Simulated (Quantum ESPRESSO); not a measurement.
## Band-structure run of CoCN

CoCN (3 atoms in the cell), computed with Kohn-Sham DFT of a periodic cell, PBEsol, GBRV 1.5 PBEsol, spin-polarised (Quantum ESPRESSO 7.5).

The structure derives from a Materials Project entry.

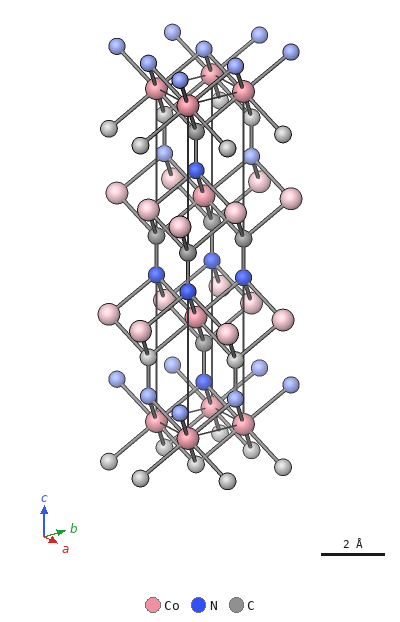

**Figure 1.** The structure as given in the input (ball-and-stick view of the cell 3 times as large as that of the calculation, set on its symmetry axes, seen slightly off an axis; neighbours outside the cell are drawn fainter).

## Input file
```
&CONTROL
  calculation = 'scf'
  prefix = 'pwscf'
  outdir = './tmp'
  pseudo_dir = './pseudo'
  tprnfor = .true.
  tstress = .true.
  disk_io = 'low'
/
&SYSTEM
  ibrav = 0
  celldm(1) = 8
  nat = 3
  ntyp = 3
  ecutwfc = 56
  ecutrho = 448
  nbnd = 23
  occupations = 'smearing'
  smearing = 'fd'
  degauss = 0.00367493
  nspin = 2
  starting_magnetization(1) = 0.1176
  starting_magnetization(2) = 0
  starting_magnetization(3) = 0
/
&ELECTRONS
  conv_thr = 6d-10
  electron_maxstep = 120
  mixing_beta = 0.3
/
ATOMIC_SPECIES
Co    58.9332 co_pbesol_v1.2.uspp.F.UPF
N     14.0070 n_pbesol_v1.2.uspp.F.UPF
C     12.0110 c_pbesol_v1.2.uspp.F.UPF
CELL_PARAMETERS alat
  0.3311717230811   0.1912020834710   0.8520391954438
 -0.3311717230811   0.1912020834710   0.8520391954438
  0.0000000000000  -0.3824041669419   0.8520391954438
ATOMIC_POSITIONS crystal
Co     0.0025050000    0.0025050000    0.0025050000
N      0.5618340000    0.5618340000    0.5618340000
C      0.4448776700    0.4448776700    0.4448776700
K_POINTS automatic
11 11 11 0 0 0
```

## File bands.in
```
&CONTROL
  calculation = 'bands'
  prefix = 'pwscf'
  outdir = './tmp'
  pseudo_dir = './pseudo'
  disk_io = 'low'
  verbosity = 'high'
/
&SYSTEM
  ibrav = 0
  celldm(1) = 8
  nat = 3
  ntyp = 3
  ecutwfc = 56
  ecutrho = 448
  nbnd = 23
  occupations = 'smearing'
  smearing = 'fd'
  degauss = 0.00367493
  nspin = 2
  starting_magnetization(1) = 0.1176
  starting_magnetization(2) = 0
  starting_magnetization(3) = 0
/
&ELECTRONS
  conv_thr = 1d-08
  electron_maxstep = 120
  mixing_beta = 0.3
  diago_full_acc = .true.
  startingwfc = 'random'
/
ATOMIC_SPECIES
Co    58.9332 co_pbesol_v1.2.uspp.F.UPF
N     14.0070 n_pbesol_v1.2.uspp.F.UPF
C     12.0110 c_pbesol_v1.2.uspp.F.UPF
CELL_PARAMETERS alat
  0.3311717230811   0.1912020834710   0.8520391954438
 -0.3311717230811   0.1912020834710   0.8520391954438
  0.0000000000000  -0.3824041669419   0.8520391954438
ATOMIC_POSITIONS crystal
Co     0.0025050000    0.0025050000    0.0025050000
N      0.5618340000    0.5618340000    0.5618340000
C      0.4448776700    0.4448776700    0.4448776700
K_POINTS crystal
60
 0.0000000000  0.0000000000  0.0000000000 1
 0.0625000000  0.0000000000  0.0000000000 1
 0.1250000000  0.0000000000  0.0000000000 1
 0.1875000000  0.0000000000  0.0000000000 1
 0.2500000000  0.0000000000  0.0000000000 1
 0.3125000000  0.0000000000  0.0000000000 1
 0.3750000000  0.0000000000  0.0000000000 1
 0.4375000000  0.0000000000  0.0000000000 1
 0.5000000000  0.0000000000  0.0000000000 1
 0.5000000000  0.0400476965 -0.0400476965 1
 0.5000000000  0.0800953931 -0.0800953931 1
 0.5000000000  0.1201430896 -0.1201430896 1
 0.5000000000  0.1601907861 -0.1601907861 1
 0.5000000000  0.2002384827 -0.2002384827 1
 0.7997615173  0.5000000000  0.2002384827 1
 0.7622913277  0.5000000000  0.2377086723 1
 0.7248211380  0.5000000000  0.2751788620 1
 0.6873509483  0.5000000000  0.3126490517 1
 0.6498807587  0.5000000000  0.3501192413 1
 0.6124105690  0.5000000000  0.3875894310 1
 0.5749403793  0.5000000000  0.4250596207 1
 0.5374701897  0.5000000000  0.4625298103 1
 0.5000000000  0.5000000000  0.5000000000 1
 0.4000000000  0.4000000000  0.4000000000 1
 0.3000000000  0.3000000000  0.3000000000 1
 0.2000000000  0.2000000000  0.2000000000 1
 0.1000000000  0.1000000000  0.1000000000 1
 0.0000000000  0.0000000000  0.0000000000 1
 0.0318290219  0.0000000000 -0.0318290219 1
 0.0636580439  0.0000000000 -0.0636580439 1
 0.0954870658  0.0000000000 -0.0954870658 1
 0.1273160878  0.0000000000 -0.1273160878 1
 0.1591451097  0.0000000000 -0.1591451097 1
 0.1909741316  0.0000000000 -0.1909741316 1
 0.2228031536  0.0000000000 -0.2228031536 1
 0.2546321755  0.0000000000 -0.2546321755 1
 0.2864611975  0.0000000000 -0.2864611975 1
 0.3182902194  0.0000000000 -0.3182902194 1
 0.3501192413  0.0000000000 -0.3501192413 1
 0.6498807587  0.3501192413  0.0000000000 1
 0.6124105690  0.3875894310  0.0000000000 1
 0.5749403793  0.4250596207  0.0000000000 1
 0.5374701897  0.4625298103  0.0000000000 1
 0.5000000000  0.5000000000  0.0000000000 1
 0.5749403793  0.5749403793  0.1001192413 1
 0.6498807587  0.6498807587  0.2002384827 1
 0.6332273410  0.6332273410  0.2335453179 1
 0.6165739234  0.6165739234  0.2668521532 1
 0.5999205058  0.5999205058  0.3001589885 1
 0.5832670881  0.5832670881  0.3334658237 1
 0.5666136705  0.5666136705  0.3667726590 1
 0.5499602529  0.5499602529  0.4000794942 1
 0.5333068353  0.5333068353  0.4333863295 1
 0.5166534176  0.5166534176  0.4666931647 1
 0.5000000000  0.5000000000  0.5000000000 1
 0.5000000000  0.0000000000  0.0000000000 1
 0.5749403793  0.0875298103  0.0875298103 1
 0.6498807587  0.1750596207  0.1750596207 1
 0.7248211380  0.2625894310  0.2625894310 1
 0.7997615173  0.3501192413  0.3501192413 1
```

Hardware: 2 threads of Arm Neoverse V2, 24 GiB of memory available, shared host.

Run as:
```bash
OMP_NUM_THREADS=1 mpirun -n 2 pw.x -nk 2 -in pw.in > pw.out
OMP_NUM_THREADS=1 mpirun -n 2 pw.x -nk 2 -in bands.in > bands.out
```

## The program's output
```
This program is part of the open-source Quantum ESPRESSO suite
     for quantum simulation of materials; please cite
         "P. Giannozzi et al., J. Phys.:Condens. Matter 21 395502 (2009);
         "P. Giannozzi et al., J. Phys.:Condens. Matter 29 465901 (2017);
         "P. Giannozzi et al., J. Chem. Phys. 152 154105 (2020);
          URL
     in publications or presentations arising from this work. More details at

     Message from routine setup:
     using ibrav=0 with symmetry is DISCOURAGED, use correct ibrav instead

     K-points division:     npool     =       2
     Subspace diagonalization in iterative solution of the eigenvalue problem:
     a serial algorithm will be used

     G-vector sticks info
     --------------------
     sticks:   dense  smooth     PW     G-vecs:    dense   smooth      PW
     Sum        1319     661    229                26547     9417    1873

     Using Slab Decomposition

     bravais-lattice index     =            0
     lattice parameter (alat)  =       8.0000  a.u.
     unit-cell volume          =     165.7397 (a.u.)^3
     number of atoms/cell      =            3
     number of atomic types    =            3
     number of electrons       =        26.00
     number of Kohn-Sham states=           23
     kinetic-energy cutoff     =      56.0000  Ry
     charge density cutoff     =     448.0000  Ry
     scf convergence threshold =      6.0E-10
     mixing beta               =       0.3000
     number of iterations used =            8  plain     mixing
     Exchange-correlation= SLA  PW   PSX  PSC
                           (   1   4  10   8   0   0   0)

     celldm(1)=   8.000000  celldm(2)=   0.000000  celldm(3)=   0.000000
     celldm(4)=   0.000000  celldm(5)=   0.000000  celldm(6)=   0.000000

     crystal axes: (cart. coord. in units of alat)
               a(1) = (   0.331172   0.191202   0.852039 )
               a(2) = (  -0.331172   0.191202   0.852039 )
               a(3) = (   0.000000  -0.382404   0.852039 )

     reciprocal axes: (cart. coord. in units 2 pi/alat)
               b(1) = (  1.509791  0.871678  0.391218 )
               b(2) = ( -1.509791  0.871678  0.391218 )
               b(3) = (  0.000000 -1.743356  0.391218 )

     PseudoPot. # 1 for Co read from file:
     co_pbesol_v1.2.uspp.F.UPF
     Pseudo is Ultrasoft + core correction, Zval = 17.0
     Generated by new atomic code, or converted to UPF format
     Using radial grid of  863 points,  6 beta functions with:
                l(1) =   0
                l(2) =   0
                l(3) =   1
                l(4) =   1
                l(5) =   2
                l(6) =   2
     Q(r) pseudized with  8 coefficients,  rinner =    1.200   1.200   1.200
                                                       1.200   1.200

     PseudoPot. # 2 for N  read from file:
     n_pbesol_v1.2.uspp.F.UPF
     Pseudo is Ultrasoft + core correction, Zval =  5.0
     Generated by new atomic code, or converted to UPF format
     Using radial grid of  729 points,  4 beta functions with:
                l(1) =   0
                l(2) =   0
                l(3) =   1
                l(4) =   1
     Q(r) pseudized with  8 coefficients,  rinner =    0.900   0.900   0.900

     PseudoPot. # 3 for C  read from file:
     c_pbesol_v1.2.uspp.F.UPF
     Pseudo is Ultrasoft + core correction, Zval =  4.0
     Generated by new atomic code, or converted to UPF format
     Using radial grid of  721 points,  4 beta functions with:
                l(1) =   0
                l(2) =   0
                l(3) =   1
                l(4) =   1
     Q(r) pseudized with  8 coefficients,  rinner =    1.100   1.100   1.100

     atomic species   valence    mass     pseudopotential
     Co               17.00    58.93320     Co( 1.00)
     N                 5.00    14.00700     N ( 1.00)
     C                 4.00    12.01100     C ( 1.00)

     Starting magnetic structure
     atomic species   magnetization
     Co              0.118
     N               0.000
     C               0.000

      6 Sym. Ops. (no inversion) found

   Cartesian axes

     site n.     atom                  positions (alat units)
         1        Co     tau(   1) = (   0.0000000   0.0000000   0.0064031  )
         2        N      tau(   2) = (  -0.0000000   0.0000000   1.4361138  )
         3        C      tau(   3) = (  -0.0000000   0.0000000   1.1371596  )

     number of k points=   146  Fermi-Dirac smearing, width (Ry)=  0.0037

     Number of k-points >= 100: set verbosity='high' to print them.

     Dense  grid:    26547 G-vectors     FFT dimensions: (  54,  54,  54)

     Smooth grid:     9417 G-vectors     FFT dimensions: (  36,  36,  36)

     Check: negative core charge=   -0.000020
     Generating pointlists ...
     new r_m :   0.1941 (alat units)  1.5531 (a.u.) for type    1
     new r_m :   0.1233 (alat units)  0.9865 (a.u.) for type    2
     new r_m :   0.1233 (alat units)  0.9865 (a.u.) for type    3

     Initial potential from superposition of free atoms

     starting charge      24.9999, renormalised to      26.0000
     Starting wfcs are   21 randomized atomic wfcs +    2 random wfcs

     Self-consistent Calculation

     iteration #  1     ecut=    56.00 Ry     beta= 0.30
     Davidson diagonalization with overlap
     ethr =  1.00E-02,  avg # of iterations =  4.5

     total energy              =    -325.41301548 Ry
     estimated scf accuracy    <      12.63393369 Ry

     total magnetization       =     1.35 Bohr mag/cell
     absolute magnetization    =     1.43 Bohr mag/cell

     iteration #  2     ecut=    56.00 Ry     beta= 0.30
     Davidson diagonalization with overlap
     ethr =  1.00E-02,  avg # of iterations =  2.3

     total energy              =    -328.80023612 Ry
     estimated scf accuracy    <      14.03306579 Ry

     total magnetization       =     0.10 Bohr mag/cell
     absolute magnetization    =     0.14 Bohr mag/cell

     iteration #  3     ecut=    56.00 Ry     beta= 0.30
     Davidson diagonalization with overlap
     ethr =  1.00E-02,  avg # of iterations =  2.0

     total energy              =    -329.74566363 Ry
     estimated scf accuracy    <       0.46985079 Ry

     total magnetization       =     0.62 Bohr mag/cell
     absolute magnetization    =     0.71 Bohr mag/cell

     iteration #  4     ecut=    56.00 Ry     beta= 0.30
     Davidson diagonalization with overlap
     ethr =  1.81E-03,  avg # of iterations =  1.1

     total energy              =    -329.76982443 Ry
     estimated scf accuracy    <       0.03693454 Ry

     total magnetization       =     0.84 Bohr mag/cell
     absolute magnetization    =     0.93 Bohr mag/cell

     iteration #  5     ecut=    56.00 Ry     beta= 0.30
     Davidson diagonalization with overlap
     ethr =  1.42E-04,  avg # of iterations =  1.9

     total energy              =    -329.77477302 Ry
     estimated scf accuracy    <       0.00816370 Ry

     total magnetization       =     0.71 Bohr mag/cell
     absolute magnetization    =     0.81 Bohr mag/cell

     iteration #  6     ecut=    56.00 Ry     beta= 0.30
     Davidson diagonalization with overlap
     ethr =  3.14E-05,  avg # of iterations =  1.9

     total energy              =    -329.77663235 Ry
     estimated scf accuracy    <       0.00657306 Ry

     total magnetization       =     0.61 Bohr mag/cell
     absolute magnetization    =     0.72 Bohr mag/cell

     iteration #  7     ecut=    56.00 Ry     beta= 0.30
     Davidson diagonalization with overlap
     ethr =  2.53E-05,  avg # of iterations =  1.0

     total energy              =    -329.77658499 Ry
     estimated scf accuracy    <       0.00468212 Ry

     total magnetization       =     0.30 Bohr mag/cell
     absolute magnetization    =     0.42 Bohr mag/cell

     iteration #  8     ecut=    56.00 Ry     beta= 0.30
     Davidson diagonalization with overlap
     ethr =  1.80E-05,  avg # of iterations =  1.5

     total energy              =    -329.76490978 Ry
     estimated scf accuracy    <       0.01881377 Ry

     total magnetization       =     0.44 Bohr mag/cell
     absolute magnetization    =     0.56 Bohr mag/cell

     iteration #  9     ecut=    56.00 Ry     beta= 0.30
     Davidson diagonalization with overlap
     ethr =  1.80E-05,  avg # of iterations =  2.0

     total energy              =    -329.78151100 Ry
     estimated scf accuracy    <       0.00284345 Ry

     total magnetization       =    -0.11 Bohr mag/cell
     absolute magnetization    =     0.12 Bohr mag/cell

     iteration # 10     ecut=    56.00 Ry     beta= 0.30
     Davidson diagonalization with overlap
     ethr =  1.09E-05,  avg # of iterations =  1.5

     total energy              =    -329.78251310 Ry
     estimated scf accuracy    <       0.00024945 Ry

     total magnetization       =     0.01 Bohr mag/cell
     absolute magnetization    =     0.04 Bohr mag/cell

     iteration # 11     ecut=    56.00 Ry     beta= 0.30
     Davidson diagonalization with overlap
     ethr =  9.59E-07,  avg # of iterations =  1.8

     total energy              =    -329.78258065 Ry
     estimated scf accuracy    <       0.00003707 Ry

     total magnetization       =    -0.00 Bohr mag/cell
     absolute magnetization    =     0.02 Bohr mag/cell

     iteration # 12     ecut=    56.00 Ry     beta= 0.30
     Davidson diagonalization with overlap
     ethr =  1.43E-07,  avg # of iterations =  1.0

     total energy              =    -329.78258702 Ry
     estimated scf accuracy    <       0.00000962 Ry

     total magnetization       =    -0.00 Bohr mag/cell
     absolute magnetization    =     0.01 Bohr mag/cell

     iteration # 13     ecut=    56.00 Ry     beta= 0.30
     Davidson diagonalization with overlap
     ethr =  3.70E-08,  avg # of iterations =  1.0

     total energy              =    -329.78258755 Ry
     estimated scf accuracy    <       0.00000537 Ry

     total magnetization       =    -0.01 Bohr mag/cell
     absolute magnetization    =     0.01 Bohr mag/cell

     iteration # 14     ecut=    56.00 Ry     beta= 0.30
     Davidson diagonalization with overlap
     ethr =  2.07E-08,  avg # of iterations =  1.5

     total energy              =    -329.78259090 Ry
     estimated scf accuracy    <       0.00000089 Ry

     total magnetization       =     0.00 Bohr mag/cell
     absolute magnetization    =     0.00 Bohr mag/cell

     iteration # 15     ecut=    56.00 Ry     beta= 0.30
     Davidson diagonalization with overlap
     ethr =  3.40E-09,  avg # of iterations =  1.5

     total energy              =    -329.78259153 Ry
     estimated scf accuracy    <       0.00000049 Ry

     total magnetization       =    -0.00 Bohr mag/cell
     absolute magnetization    =     0.00 Bohr mag/cell

     iteration # 16     ecut=    56.00 Ry     beta= 0.30
     Davidson diagonalization with overlap
     ethr =  1.89E-09,  avg # of iterations =  1.5

     total energy              =    -329.78259200 Ry
     estimated scf accuracy    <       0.00000020 Ry

     total magnetization       =     0.00 Bohr mag/cell
     absolute magnetization    =     0.00 Bohr mag/cell

     iteration # 17     ecut=    56.00 Ry     beta= 0.30
     Davidson diagonalization with overlap
     ethr =  7.62E-10,  avg # of iterations =  1.0

     total energy              =    -329.78259207 Ry
     estimated scf accuracy    <          1.9E-09 Ry

     total magnetization       =     0.00 Bohr mag/cell
     absolute magnetization    =     0.00 Bohr mag/cell

     iteration # 18     ecut=    56.00 Ry     beta= 0.30
     Davidson diagonalization with overlap
     ethr =  7.48E-12,  avg # of iterations =  2.0

     Magnetic moment per site  (integrated on atomic sphere of radius R)
     atom   1 (R=0.194)  charge= 14.4102  magn=  0.0000
     atom   2 (R=0.123)  charge=  2.1339  magn=  0.0000
     atom   3 (R=0.123)  charge=  1.2145  magn= -0.0000

     End of self-consistent calculation

     Number of k-points >= 100: set verbosity='high' to print the bands.

     the Fermi energy is    13.4959 ev

!    total energy              =    -329.78259207 Ry
     estimated scf accuracy    <          7.6E-11 Ry
     smearing contrib. (-TS)   =      -0.00058306 Ry
     internal energy E=F+TS    =    -329.78200901 Ry

     The total energy is F=E-TS. E is the sum of the following terms:
     one-electron contribution =    -198.18660840 Ry
     hartree contribution      =     113.80665096 Ry
     xc contribution           =     -41.16642083 Ry
     ewald contribution        =    -204.23563073 Ry

     total magnetization       =     0.00 Bohr mag/cell
     absolute magnetization    =     0.00 Bohr mag/cell

     convergence has been achieved in  18 iterations

     Forces acting on atoms (cartesian axes, Ry/au):

     atom    1 type  1   force =    -0.00000000    0.00000000   -0.00282006
     atom    2 type  2   force =    -0.00000000    0.00000000    0.01928267
     atom    3 type  3   force =    -0.00000000   -0.00000000   -0.01646260

     Total force =     0.025511     Total SCF correction =     0.000008

     Computing stress (Cartesian axis) and pressure

          total   stress  (Ry/bohr**3)                   (kbar)     P=      -98.97
  -0.00072704   0.00000000   0.00000000         -106.95        0.00        0.00
   0.00000000  -0.00072704   0.00000000            0.00     -106.95        0.00
  -0.00000000   0.00000000  -0.00056424           -0.00        0.00      -83.00

=------------------------------------------------------------------------------=
   JOB DONE.
=------------------------------------------------------------------------------=
```

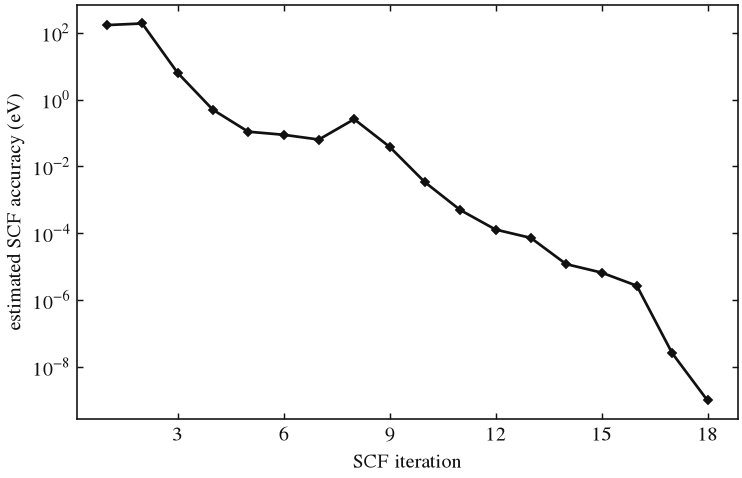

**Figure 2.** Convergence of the self-consistent field: estimated SCF accuracy against the iteration. The field takes 18 iterations in all.

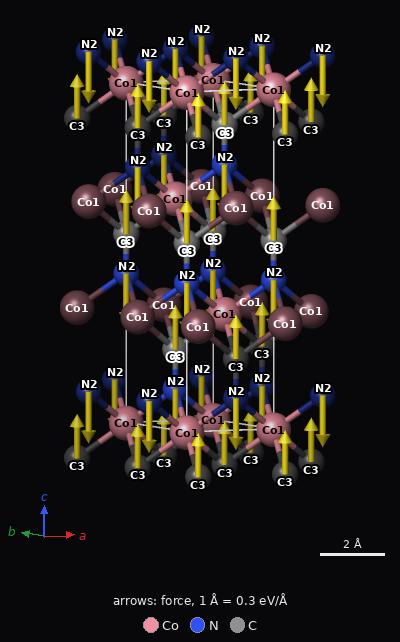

**Figure 3.** Forces on the atoms as yellow arrows (ball-and-stick view of the cell 3 times as large as that of the calculation, set on its symmetry axes, seen at an oblique angle; neighbours outside the cell are drawn fainter; atoms are numbered from 1 in the order of the input). The largest act on N2 (0.50 eV/Å); C3 (0.42 eV/Å). The geometry is not a stationary point of this energy.

## Results in brief

| quantity | value |
| --- | --- |
| outcome | converged |
| space group (tolerance 0.01 Å) | R3m (160) |
| electrons treated | 26 |
| free energy | −4486.9207 eV |
| Fermi energy of the self-consistent step | 13.496 eV |
| gap on the k-point mesh | none (metallic) |
| net moment of the cell | 0.00 μB |
| integrated absolute moment | 0.00 μB |
| pressure | −9.90 GPa |
| largest force (length of the vector) | 0.496 eV/Å |
| wall time | 2.9 min (CPU time 5.8 min) |
| peak memory | 0.36 GiB |

## Remarks

The cell is under a tension of 9.9 GPa at this level, so it is not at its equilibrium volume.
